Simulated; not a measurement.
Single-point calculation, with input and output: CH₆FGeNO

CH₆FGeNO, SMILES [OH][GeH2][NH]CF, computed with RKS r2SCAN0-d4/6-31G.

The geometry comes from this level: PBE0-D4/def2-TZVP. Figures and captions count atoms from 1; the log counts them from 0 in places.

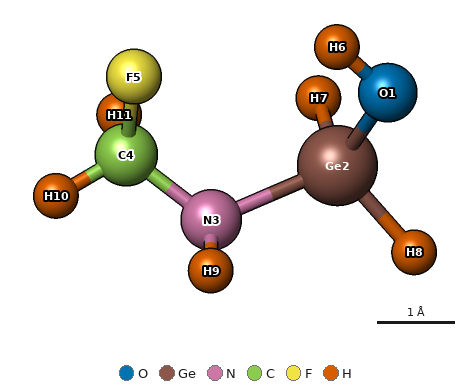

**Figure 1.** The structure as given in the input (ball-and-stick view, seen at a tilt; atoms are numbered from 1 in the order of the input). Sticks mark near contacts.

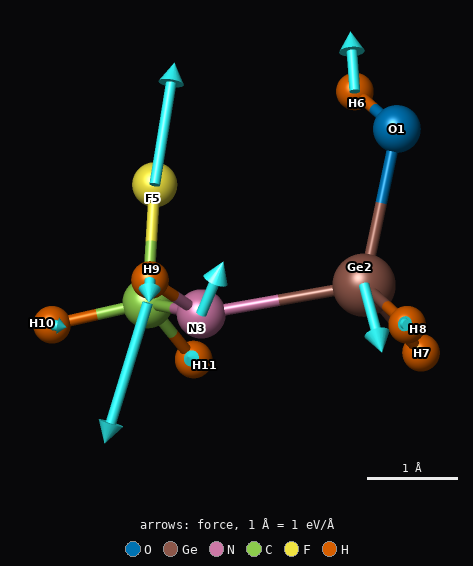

**Figure 2.** Forces on the atoms as teal arrows (ball-and-stick view, seen at a tilt; atoms are numbered from 1 in the order of the input); the smallest are left out. The largest act on C4 (1.65 eV/Å); F5 (1.44 eV/Å); Ge2 (0.87 eV/Å); H6 (0.73 eV/Å), among others. The geometry is not a stationary point of this energy.

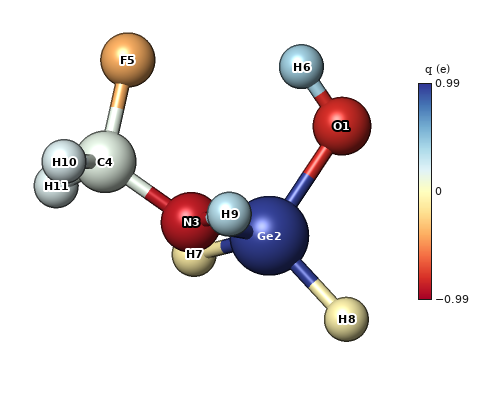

**Figure 3.** Mulliken charges, as the colour of each atom (ball-and-stick view, seen at a tilt; atoms are numbered from 1 in the order of the input; Mulliken charges depend strongly on the basis). By element: O −0.80, Ge +0.94, N −0.86, C +0.15, F −0.38 and H −0.11 to +0.41 e.

The input that produced these results follows, with the program's output.

Input:
```yaml
crystal:
  periodic: [false, false, false]
  atoms:
    - {symbol: O, position_ang: [-1.352097, 1.304474, -1.235172]}
    - {symbol: Ge, position_ang: [-1.312861, -0.175227, -0.252161]}
    - {symbol: N, position_ang: [0.393800, -0.866172, -0.133536]}
    - {symbol: C, position_ang: [1.316743, -0.225329, 0.702244]}
    - {symbol: F, position_ang: [1.597612, 1.100359, 0.292377]}
    - {symbol: H, position_ang: [-0.644563, 1.904041, -0.980717]}
    - {symbol: H, position_ang: [-1.723165, 0.114762, 1.201247]}
    - {symbol: H, position_ang: [-2.210205, -1.164022, -0.996502]}
    - {symbol: H, position_ang: [0.797938, -1.173019, -1.007180]}
    - {symbol: H, position_ang: [2.278984, -0.741808, 0.712170]}
    - {symbol: H, position_ang: [0.923213, -0.134959, 1.717830]}
basis:
  gaussian: {orbitals: 6-31G}
hamiltonian: {xc: {name: r2SCAN0}, dispersion: d4}
output: {forces: true}
```

Launch command:
```bash
dft run in.yaml --threads 4 --pin off --events-out ev --progress --plain --max-ram 10444MiB
```

Log:
```
Functional definition: r2SCAN0
  name "r2SCAN0"
  cite "Bursch, Neugebauer, Ehlert & Grimme, J. Chem. Phys. 156, 134105 (2022) doi:10.1063/5.0086040"
  cite "Furness, Kaplan, Ning, Perdew & Sun, J. Phys. Chem. Lett. 11, 8208 (2020) doi:10.1021/acs.jpclett.0c02405"
  cite "Furness, Kaplan, Ning, Perdew & Sun, J. Phys. Chem. Lett. 11, 9248 (2020) doi:10.1021/acs.jpclett.0c03077"
  parent r2scan
  parameter a = 0.25
  parameter k0 = 0.174
  parameter k1 = 0.065
  parameter a1 = 4.9479
  exchange = (1 - a)*r2scan_x(k0 = k0, k1 = k1, a1 = a1) + a*exact_x
  correlation = r2scan_c
856 factors; integrals over basis functions are off by at most 3.7e-4 eV
mean field evaluation 1: about -63883.4481 eV, gradient 6.1e1 eV
mean field evaluation 2: about -63876.6654 eV, gradient 8.4e1 eV
mean field evaluation 4: about -63890.1114 eV, gradient 3.7e0 eV
mean field evaluation 8: about -63890.3277 eV, gradient 3.2e-1 eV
mean field evaluation 16: about -63890.3279 eV, gradient 3.1e-5 eV
mean field -63890.32786858 eV, -2347.9262427508 hartree, gradient 3.1e-5 eV, S^2 0.000000; 0 other end points of the search recorded, 0 dependent functions left out
the calculation of the forces begins
reference -63890.32787788 eV, -2347.9262430925 hartree; 34, 34 occupied and 43, 43 virtual orbitals, 856 factors
Total energy: -63890.38794366 eV, -2347.9284504692 hartree
Atom 0 at    -1.352097     1.304474    -1.235172 Å, force     0.058399    -0.084162     0.029399 eV/Å
Atom 1 at    -1.312861    -0.175227    -0.252161 Å, force    -0.416414    -0.734628     0.198641 eV/Å
Atom 2 at     0.393800    -0.866172    -0.133536 Å, force    -0.203987     0.380552    -0.527591 eV/Å
Atom 3 at     1.316743    -0.225329     0.702244 Å, force     0.238675    -1.249313     1.046261 eV/Å
Atom 4 at     1.597612     1.100359     0.292377 Å, force     0.130057     1.349631    -0.494013 eV/Å
Atom 5 at    -0.644563     1.904041    -0.980717 Å, force     0.230297     0.654699    -0.211453 eV/Å
Atom 6 at    -1.723165     0.114762     1.201247 Å, force     0.079244    -0.041827    -0.027631 eV/Å
Atom 7 at    -2.210205    -1.164022    -0.996502 Å, force     0.097578     0.076946     0.076654 eV/Å
Atom 8 at     0.797938    -1.173019    -1.007180 Å, force    -0.075518    -0.289877     0.028855 eV/Å
Atom 9 at     2.278984    -0.741808     0.712170 Å, force    -0.162629     0.017980     0.023731 eV/Å
Atom 10 at     0.923213    -0.134959     1.717830 Å, force     0.024298    -0.080001    -0.142852 eV/Å
Dipole moment:     0.234228    -0.401459     0.266671 e Å
```

Key numbers:

```json
{"quantity": "outcome", "value": "converged"}
{"quantity": "total energy", "value": "−63890.3879 eV"}
{"quantity": "mean-field energy", "value": "−63890.3279 eV"}
{"quantity": "dispersion energy", "value": "−0.0601 eV"}
{"quantity": "SCF solution under orbital rotations", "value": "stable"}
{"quantity": "largest force (length of the vector)", "value": "1.647 eV/Å"}
{"quantity": "dipole moment", "value": "2.57 D"}
{"quantity": "hardware", "value": "4 threads of Arm Neoverse V1, 23 GiB of memory available, shared host"}
{"quantity": "wall time", "value": "2.6 s (CPU time 8.7 s)"}
{"quantity": "peak memory", "value": "0.19 GiB"}
```
